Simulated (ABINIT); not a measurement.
# In2S3 (R-3c): G0W0 in ABINIT against the bands in the screening

Wanted: the cheapest bands in the screening that holds the gap of In2S3 (R-3c).

Main program and level: ABINIT 10.8.3; PBEsol and many-body steps on it, plane waves.

## Step 1: Starting point

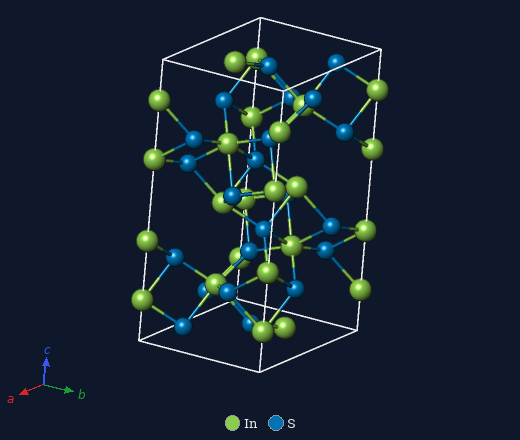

Start, viewed from a free direction; indium green, sulfur blue. This picture shows the conventional cell, with its axes. Some periodic images of atoms are drawn too.

Structure file:

```cif
data_structure
_symmetry_space_group_name_H-M 'P 1'
_symmetry_Int_Tables_number 1
_cell_length_a 6.9749
_cell_length_b 6.9749
_cell_length_c 6.9749
_cell_angle_alpha 56.111
_cell_angle_beta 56.111
_cell_angle_gamma 56.111
_cell_volume 218.33
loop_
_atom_site_label
_atom_site_type_symbol
_atom_site_fract_x
_atom_site_fract_y
_atom_site_fract_z
_atom_site_occupancy
In1 In 0.35500 0.35500 0.35500 1
In2 In 0.14500 0.14500 0.14500 1
In3 In 0.64500 0.64500 0.64500 1
In4 In 0.85500 0.85500 0.85500 1
S5 S 0.56000 0.94000 0.25000 1
S6 S 0.25000 0.56000 0.94000 1
S7 S 0.94000 0.25000 0.56000 1
S8 S 0.44000 0.06000 0.75000 1
S9 S 0.75000 0.44000 0.06000 1
S10 S 0.06000 0.75000 0.44000 1
```

The cell and positions come from the Crystallography Open Database and are kept as given unless a step says otherwise.

## Step 2: Screening, 2×2×2 mesh, 52 bands, screening to 106.1 eV

This step: ABINIT 10.8.3; RPA screening on PBEsol, plane waves, norm-conserving pseudopotentials.

The RPA dielectric matrix is built and inverted for each q.

run.abi

```
acell 3*1.0 Angstrom
rprim 
  3.280500000020 1.893997558088 5.856666666700
  -3.280500000020 1.893997558088 5.856666666700
  0.000000000000 -3.787995116177 5.856666666700
ntypat 2
znucl 49 16
natom 10
typat 1 1 1 1 2 2 2 2 2 2
xred 
  0.355000000000 0.355000000000 0.355000000000
  0.145000000000 0.145000000000 0.145000000000
  0.645000000000 0.645000000000 0.645000000000
  0.855000000000 0.855000000000 0.855000000000
  0.560000000000 0.940000000000 0.250000000000
  0.250000000000 0.560000000000 0.940000000000
  0.940000000000 0.250000000000 0.560000000000
  0.440000000000 0.060000000000 0.750000000000
  0.750000000000 0.440000000000 0.060000000000
  0.060000000000 0.750000000000 0.440000000000
pp_dirpath "pseudos"
pseudos "In.upf, S.upf"
ecut 31
ngkpt 2 2 2
nshiftk 1
shiftk 0 0 0
kptopt 1
chksymbreak 0
istwfk *1
occopt 1
irdwfk 1
optdriver 3
nband 52
ecuteps 3.9
inclvkb 2
awtr 1
symchi 1
indata_prefix "in"
outdata_prefix "out"
tmpdata_prefix "tmp"
```

On the command line:

```bash
> OMP_NUM_THREADS=1 mpirun -n 8 abinit run.abi > log
```

Output:

```text
.Version 10.8.3 of ABINIT. v10.8.2 released Aug 2026.

 Symmetries : space group R-3 c (#167); Bravais hR (rhombohedral)
[... echo of the input left out ...]
== DATASET  1 ==================================================================
-   mpi_nproc: 8, omp_nthreads: 1 (-1 if OMP is not activated)

--- !DatasetInfo
iteration_state: {dtset: 1, }
dimensions: {natom: 10, nkpt: 4, mband: 52, nsppol: 1, nspinor: 1, nspden: 1, mpw: 12219, }
cutoff_energies: {ecut:  31.0, pawecutdg:  -1.0, }
electrons: {nelect:   8.80000000E+01, charge:   0.00000000E+00, occopt:   1.00000000E+00, tsmear:   1.00000000E-02, }

 SCREENING: Calculation of the susceptibility and dielectric matrices

 Based on a program developped by R.W. Godby, V. Olevano, G. Onida, and L. Reining.
 Incorporated in ABINIT by V. Olevano, G.-M. Rignanese, and M. Torrent.
.Using double precision arithmetic ; gwpc =  8

[... cell and pseudopotentials left out ...]
--------------------------------------------------------------------------------

 ==== K-mesh for the wavefunctions ====
 Number of points in the irreducible wedge :     4
[... list of points left out ...]
 Together with 12 symmetry operations and time-reversal symmetry
 yields     8 points in the full Brillouin Zone.

 ==== Q-mesh for the screening function ====
 Number of points in the irreducible wedge :     4
[... list of points left out ...]
 Together with 12 symmetry operations and time-reversal symmetry
 yields     8 points in the full Brillouin Zone.

 setmesh: FFT mesh size selected  =    48x   48x   48
          total number of points  =       110592

 vcoul_init : cutoff-mode = AUXILIARY_FUNCTION
 q-points for optical limit:   1
     1)      0.000010    0.000020    0.000030

- screening: taking advantage of time-reversal symmetry
- Maximum band index for partially occupied states nbvw = 44
- Remaining bands to be divided among processors   nbcw = 8
- Number of bands treated by each node ~1

 Number of electrons calculated from density =   88.0000; Expected =   88.0000
 average of density, n =  0.059726
 r_s =    1.5870
 omega_plasma =   23.5743 [eV]

 calculating chi0 at frequencies [eV] :
  1    0.000000E+00    0.000000E+00
  2    0.000000E+00    2.357426E+01

--------------------------------------------------------------------------------
  q-point number  1        q = ( 0.000000, 0.000000, 0.000000) [r.l.u.]
--------------------------------------------------------------------------------
[... chi0 elements left out ...]
 For q-point:  0.000010 0.000020 0.000030
  dielectric constant =  38.9009
  dielectric constant without local fields =  42.1216

  Average fulfillment of the sum rule on Im[epsilon] for q-point    1 :      6.25  [%]
[... wings left out ...]
  q-point number  2        q = ( 0.500000, 0.000000, 0.000000) [r.l.u.]
--------------------------------------------------------------------------------
[... chi0 elements left out ...]
  Average fulfillment of the sum rule on Im[epsilon] for q-point    2 :     11.55  [%]

 [... 2 further q-points ...]
```

Elapsed: 5.9 s, on 8 MPI ranks of AMD EPYC 9B45 (Zen 5), shared host; peak memory 3.1 GiB.

This step gave:

- ε∞ with local fields, on this mesh, along the program's q direction: 38.90
- the same without local fields: 42.12
- plasma frequency: 23.57 eV
- plane waves in the screening matrix: 549

Local fields lower ε∞ by 8 %. On a Γ-centred mesh this coarse the value itself is usually too large, while a short band sum pulls it down.

## Step 3: 52 bands

This step: G0W0 on PBEsol, plane waves, norm-conserving pseudopotentials.

Edit run.abi of step 2 so:

```diff
@@ -31,8 +31,17 @@
 irdwfk 1
-optdriver 3
-nband 52
+optdriver 4
+nband 133
+gwcalctyp 0
+ecutsigx 31
+symsigma 1
+nkptgw 2
+kptgw 
+  0.5000000000 0.0000000000 0.0000000000
+  0.0000000000 0.0000000000 0.0000000000
+bdgw 
+  43 46
+  43 46
 ecuteps 3.9
-inclvkb 2
-awtr 1
-symchi 1
+irdscr 1
+ppmodel 1
 indata_prefix "in"
```

Output:

```text
.Version 10.8.3 of ABINIT. v10.8.2 released Aug 2026.

 Symmetries : space group R-3 c (#167); Bravais hR (rhombohedral)
[... echo of the input left out ...]
== DATASET  1 ==================================================================
-   mpi_nproc: 8, omp_nthreads: 1 (-1 if OMP is not activated)

--- !DatasetInfo
iteration_state: {dtset: 1, }
dimensions: {natom: 10, nkpt: 4, mband: 133, nsppol: 1, nspinor: 1, nspden: 1, mpw: 12219, }
cutoff_energies: {ecut:  31.0, pawecutdg:  -1.0, }
electrons: {nelect:   8.80000000E+01, charge:   0.00000000E+00, occopt:   1.00000000E+00, tsmear:   1.00000000E-02, }

 SIGMA: Calculation of the GW corrections

 Based on a program developped by R.W. Godby, V. Olevano, G. Onida, and L. Reining.
 Incorporated in ABINIT by V. Olevano, G.-M. Rignanese, and M. Torrent.
.Using double precision arithmetic ; gwpc =  8

[... cell and pseudopotentials left out ...]
--------------------------------------------------------------------------------

 ==== K-mesh for the wavefunctions ====
 Number of points in the irreducible wedge :     4
[... list of points left out ...]
 Together with 12 symmetry operations and time-reversal symmetry
 yields     8 points in the full Brillouin Zone.

 ==== Q-mesh for screening function ====
 Number of points in the irreducible wedge :     4
[... list of points left out ...]
 Together with 12 symmetry operations and time-reversal symmetry
 yields     8 points in the full Brillouin Zone.

 vcoul_init : cutoff-mode = AUXILIARY_FUNCTION
 q-points for optical limit:   1
     1)      0.000010    0.000020    0.000030
 setmesh: FFT mesh size selected  =    72x   72x   72
          total number of points  =       373248

 Number of electrons calculated from density =   88.0000; Expected =   88.0000
 average of density, n =  0.059726
 r_s =    1.5870
 omega_plasma =   23.5743 [eV]

 === KS Band Gaps ===
  >>>> For spin  1
   Minimum direct gap =   0.6855 [eV], located at k-point      :   0.0000  0.0000  0.0000
   Fundamental gap    =   0.6104 [eV], Top of valence bands at :   0.5000  0.0000  0.0000
                                       Bottom of conduction at :   0.0000  0.0000  0.0000
 SIGMA fundamental parameters:
 PLASMON POLE MODEL  1
 number of plane-waves for SigmaX                12219
 number of plane-waves for SigmaC and W            549
 number of plane-waves for wavefunctions         12219
 number of bands                                   133
 number of independent spin polarizations            1
 number of spinorial components                      1
 number of k-points in IBZ                           4
 number of q-points in IBZ                           4
 number of symmetry operations                      12
 number of k-points in BZ                            8
 number of q-points in BZ                            8
 number of frequencies for dSigma/dE                 9
 frequency step for dSigma/dE [eV]                0.25
 number of omega for Sigma on real axis              0
 max omega for Sigma on real axis  [eV]           0.00
 zcut for avoiding poles [eV]                     0.10

 EPSILON^-1 parameters (SCR file):
 dimension of the eps^-1 matrix on file            549
 dimension of the eps^-1 matrix used               549
 number of plane-waves for wavefunctions         12219
 number of bands                                    52
 number of q-points in IBZ                           4
 number of frequencies                               2
 number of real frequencies                          1
 number of imag frequencies                          1

 matrix elements of self-energy operator (all in [eV])

 Perturbative Calculation

--- !SelfEnergy_ee
iteration_state: {dtset: 1, }
kpoint     : [   0.500,    0.000,    0.000, ]
spin       : 1
KS_gap     :    2.398
QP_gap     :    3.290
Delta_QP_KS:    0.892
data: !SigmaeeData |
     Band     E0 <VxcDFT>   SigX SigC(E0)      Z dSigC/dE  Sig(E)    E-E0       E
       43   4.173 -13.255 -15.488   2.750   0.740  -0.352 -12.872   0.382   4.555
       44   4.173 -13.255 -15.488   2.750   0.740  -0.352 -12.872   0.382   4.555
       45   6.570 -12.226  -8.492  -2.090   0.776  -0.289 -10.951   1.275   7.845
       46   6.570 -12.226  -8.492  -2.090   0.776  -0.289 -10.951   1.275   7.845

--- !SelfEnergy_ee
iteration_state: {dtset: 1, }
kpoint     : [   0.000,    0.000,    0.000, ]
spin       : 1
KS_gap     :    0.685
QP_gap     :    1.797
Delta_QP_KS:    1.111
data: !SigmaeeData |
     Band     E0 <VxcDFT>   SigX SigC(E0)      Z dSigC/dE  Sig(E)    E-E0       E
       43   4.098 -13.116 -15.484   2.810   0.738  -0.356 -12.790   0.325   4.423
       44   4.098 -13.116 -15.484   2.810   0.738  -0.356 -12.790   0.325   4.423
       45   4.783 -12.975  -9.150  -2.000   0.787  -0.271 -11.539   1.437   6.220
       46   6.558 -12.534  -9.099  -1.938   0.765  -0.307 -11.388   1.146   7.704

== END DATASET(S) ==============================================================
================================================================================

 -outvars: echo values of variables after computation  --------
           etotal      0.0000000000E+00
            nband         133
             nkpt           4
          spgroup         167
 [... the other variables as echoed above ...]

 Calculation completed.
```

Wall time 9.8 s (8 MPI ranks); peak memory 3.5 GiB; 77 s of CPU time.

This step gave:

```yaml
g0w0_gap_on_the_points_computed: 1.665 eV
starting_gap_on_the_mesh: 0.6106 eV
k_of_the_valence_top: 0.5, 0, 0
k_of_the_conduction_bottom: 0, 0, 0
z_at_the_valence_top: 0.74
z_at_the_conduction_bottom: 0.787
least_direct_g0w0_gap_on_the_computed_points: 1.797 eV
```

## Step 4: Screening, 2×2×2 mesh, 64 bands, screening to 106.1 eV

This step: RPA screening on PBEsol, plane waves, norm-conserving pseudopotentials.

Edit run.abi of step 3 so:

```diff
@@ -31,17 +31,8 @@
 irdwfk 1
-optdriver 4
-nband 133
-gwcalctyp 0
-ecutsigx 31
-symsigma 1
-nkptgw 2
-kptgw 
-  0.5000000000 0.0000000000 0.0000000000
-  0.0000000000 0.0000000000 0.0000000000
-bdgw 
-  43 46
-  43 46
+optdriver 3
+nband 64
 ecuteps 3.9
-irdscr 1
-ppmodel 1
+inclvkb 2
+awtr 1
+symchi 1
 indata_prefix "in"
```

Output:

```text
.Version 10.8.3 of ABINIT. v10.8.2 released Aug 2026.

 Symmetries : space group R-3 c (#167); Bravais hR (rhombohedral)
[... echo of the input left out ...]
== DATASET  1 ==================================================================
-   mpi_nproc: 8, omp_nthreads: 1 (-1 if OMP is not activated)

--- !DatasetInfo
iteration_state: {dtset: 1, }
dimensions: {natom: 10, nkpt: 4, mband: 64, nsppol: 1, nspinor: 1, nspden: 1, mpw: 12219, }
cutoff_energies: {ecut:  31.0, pawecutdg:  -1.0, }
electrons: {nelect:   8.80000000E+01, charge:   0.00000000E+00, occopt:   1.00000000E+00, tsmear:   1.00000000E-02, }

 SCREENING: Calculation of the susceptibility and dielectric matrices

 Based on a program developped by R.W. Godby, V. Olevano, G. Onida, and L. Reining.
 Incorporated in ABINIT by V. Olevano, G.-M. Rignanese, and M. Torrent.
.Using double precision arithmetic ; gwpc =  8

[... cell and pseudopotentials left out ...]
--------------------------------------------------------------------------------

 ==== K-mesh for the wavefunctions ====
 Number of points in the irreducible wedge :     4
[... list of points left out ...]
 Together with 12 symmetry operations and time-reversal symmetry
 yields     8 points in the full Brillouin Zone.

 ==== Q-mesh for the screening function ====
 Number of points in the irreducible wedge :     4
[... list of points left out ...]
 Together with 12 symmetry operations and time-reversal symmetry
 yields     8 points in the full Brillouin Zone.

 setmesh: FFT mesh size selected  =    48x   48x   48
          total number of points  =       110592

 vcoul_init : cutoff-mode = AUXILIARY_FUNCTION
 q-points for optical limit:   1
     1)      0.000010    0.000020    0.000030

- screening: taking advantage of time-reversal symmetry
- Maximum band index for partially occupied states nbvw = 44
- Remaining bands to be divided among processors   nbcw = 20
- Number of bands treated by each node ~2

 Number of electrons calculated from density =   88.0000; Expected =   88.0000
 average of density, n =  0.059726
 r_s =    1.5870
 omega_plasma =   23.5743 [eV]

 calculating chi0 at frequencies [eV] :
  1    0.000000E+00    0.000000E+00
  2    0.000000E+00    2.357426E+01

--------------------------------------------------------------------------------
  q-point number  1        q = ( 0.000000, 0.000000, 0.000000) [r.l.u.]
--------------------------------------------------------------------------------
[... chi0 elements left out ...]
 For q-point:  0.000010 0.000020 0.000030
  dielectric constant =  40.5842
  dielectric constant without local fields =  43.3727

  Average fulfillment of the sum rule on Im[epsilon] for q-point    1 :     15.00  [%]
[... wings left out ...]
  q-point number  2        q = ( 0.500000, 0.000000, 0.000000) [r.l.u.]
--------------------------------------------------------------------------------
[... chi0 elements left out ...]
  Average fulfillment of the sum rule on Im[epsilon] for q-point    2 :     22.91  [%]

 [... 2 further q-points ...]
```

The job ended after 11 s (8 MPI ranks; peak memory 4.3 GiB).

This step gave:

```yaml
eps_infinity_with_local_fields_on_this_mesh_along_the_program_s_q_direction: 40.58
the_same_without_local_fields: 43.37
plasma_frequency: 23.57 eV
plane_waves_in_the_screening_matrix: 549
```

## Step 5: 64 bands

The self-energy is evaluated for the states that the input lists, and the levels follow from it, in one-shot runs by the linearised quasiparticle equation.

This step: G0W0 on PBEsol, plane waves, norm-conserving pseudopotentials.

Edit run.abi of step 4 so:

```diff
@@ -31,8 +31,17 @@
 irdwfk 1
-optdriver 3
-nband 64
+optdriver 4
+nband 133
+gwcalctyp 0
+ecutsigx 31
+symsigma 1
+nkptgw 2
+kptgw 
+  0.5000000000 0.0000000000 0.0000000000
+  0.0000000000 0.0000000000 0.0000000000
+bdgw 
+  43 46
+  43 46
 ecuteps 3.9
-inclvkb 2
-awtr 1
-symchi 1
+irdscr 1
+ppmodel 1
 indata_prefix "in"
```

Output:

```text
.Version 10.8.3 of ABINIT. v10.8.2 released Aug 2026.

 Symmetries : space group R-3 c (#167); Bravais hR (rhombohedral)
[... echo of the input left out ...]
== DATASET  1 ==================================================================
-   mpi_nproc: 8, omp_nthreads: 1 (-1 if OMP is not activated)

--- !DatasetInfo
iteration_state: {dtset: 1, }
dimensions: {natom: 10, nkpt: 4, mband: 133, nsppol: 1, nspinor: 1, nspden: 1, mpw: 12219, }
cutoff_energies: {ecut:  31.0, pawecutdg:  -1.0, }
electrons: {nelect:   8.80000000E+01, charge:   0.00000000E+00, occopt:   1.00000000E+00, tsmear:   1.00000000E-02, }

 SIGMA: Calculation of the GW corrections

 Based on a program developped by R.W. Godby, V. Olevano, G. Onida, and L. Reining.
 Incorporated in ABINIT by V. Olevano, G.-M. Rignanese, and M. Torrent.
.Using double precision arithmetic ; gwpc =  8

[... cell and pseudopotentials left out ...]
--------------------------------------------------------------------------------

 ==== K-mesh for the wavefunctions ====
 Number of points in the irreducible wedge :     4
[... list of points left out ...]
 Together with 12 symmetry operations and time-reversal symmetry
 yields     8 points in the full Brillouin Zone.

 ==== Q-mesh for screening function ====
 Number of points in the irreducible wedge :     4
[... list of points left out ...]
 Together with 12 symmetry operations and time-reversal symmetry
 yields     8 points in the full Brillouin Zone.

 vcoul_init : cutoff-mode = AUXILIARY_FUNCTION
 q-points for optical limit:   1
     1)      0.000010    0.000020    0.000030
 setmesh: FFT mesh size selected  =    72x   72x   72
          total number of points  =       373248

 Number of electrons calculated from density =   88.0000; Expected =   88.0000
[...]
number of omega for Sigma on real axis              0
 max omega for Sigma on real axis  [eV]           0.00
 zcut for avoiding poles [eV]                     0.10

 EPSILON^-1 parameters (SCR file):
 dimension of the eps^-1 matrix on file            549
 dimension of the eps^-1 matrix used               549
 number of plane-waves for wavefunctions         12219
 number of bands                                    64
 number of q-points in IBZ                           4
 number of frequencies                               2
 number of real frequencies                          1
 number of imag frequencies                          1

 matrix elements of self-energy operator (all in [eV])

 Perturbative Calculation

--- !SelfEnergy_ee
iteration_state: {dtset: 1, }
kpoint     : [   0.500,    0.000,    0.000, ]
spin       : 1
KS_gap     :    2.398
QP_gap     :    3.080
Delta_QP_KS:    0.683
data: !SigmaeeData |
     Band     E0 <VxcDFT>   SigX SigC(E0)      Z dSigC/dE  Sig(E)    E-E0       E
       43   4.173 -13.255 -15.488   2.804   0.757  -0.321 -12.822   0.432   4.605
       44   4.173 -13.255 -15.488   2.804   0.757  -0.321 -12.822   0.432   4.605
       45   6.570 -12.226  -8.492  -2.317   0.787  -0.270 -11.111   1.115   7.685
[...]
--- !SelfEnergy_ee
iteration_state: {dtset: 1, }
kpoint     : [   0.000,    0.000,    0.000, ]
spin       : 1
KS_gap     :    0.685
QP_gap     :    1.508
Delta_QP_KS:    0.822
data: !SigmaeeData |
     Band     E0 <VxcDFT>   SigX SigC(E0)      Z dSigC/dE  Sig(E)    E-E0       E
[...]
45   4.783 -12.975  -9.150  -2.314   0.794  -0.260 -11.775   1.200   5.983
       46   6.558 -12.534  -9.099  -2.116   0.779  -0.284 -11.506   1.028   7.586

== END DATASET(S) ==============================================================
================================================================================

 -outvars: echo values of variables after computation  --------
           etotal      0.0000000000E+00
            nband         133
             nkpt           4
          spgroup         167
 [... the other variables as echoed above ...]

 Calculation completed.
```

It took 9.8 s on 8 MPI ranks; peak memory 3.5 GiB.

This step gave:

```
G0W0 gap on the points computed              : 1.378 eV
starting gap on the mesh                     : 0.6106 eV
k of the valence top                         : 0.5, 0, 0
k of the conduction bottom                   : 0, 0, 0
Z at the valence top                         : 0.757
Z at the conduction bottom                   : 0.794
least direct G0W0 gap on the computed points : 1.508 eV
```

The gap on the mesh goes from 0.61 eV to 1.38 eV, a correction of +0.77 eV.

[end of part 1 of 2]

[Paths, hosts, dates, memory and timing lines, banners, echoed tables and standing remarks are left out of the program output.]

[Logs are printed without paths, hosts, clocks, repeated set-up lines and the standing remarks that a program may print on its own settings, such as how far it seeks lower states.]

[Runs of the session that timed out or met a known fault of the program may be left out.]

[Hosts, paths, dates, database ids (printed as entryN), source tags and the programs' standing remarks are cut or masked in the printed files.]

[G0W0 gaps are taken among the corrected bands and points alone; a level outside them can change the order at an edge.]

[Where the unnamed code stands beside ABINIT at settings called matched, ABINIT's density can come from a denser mesh and the files from another edition; pairs whose starting gaps differed by over 0.03 eV were left out, so agreement reads better than it is.]
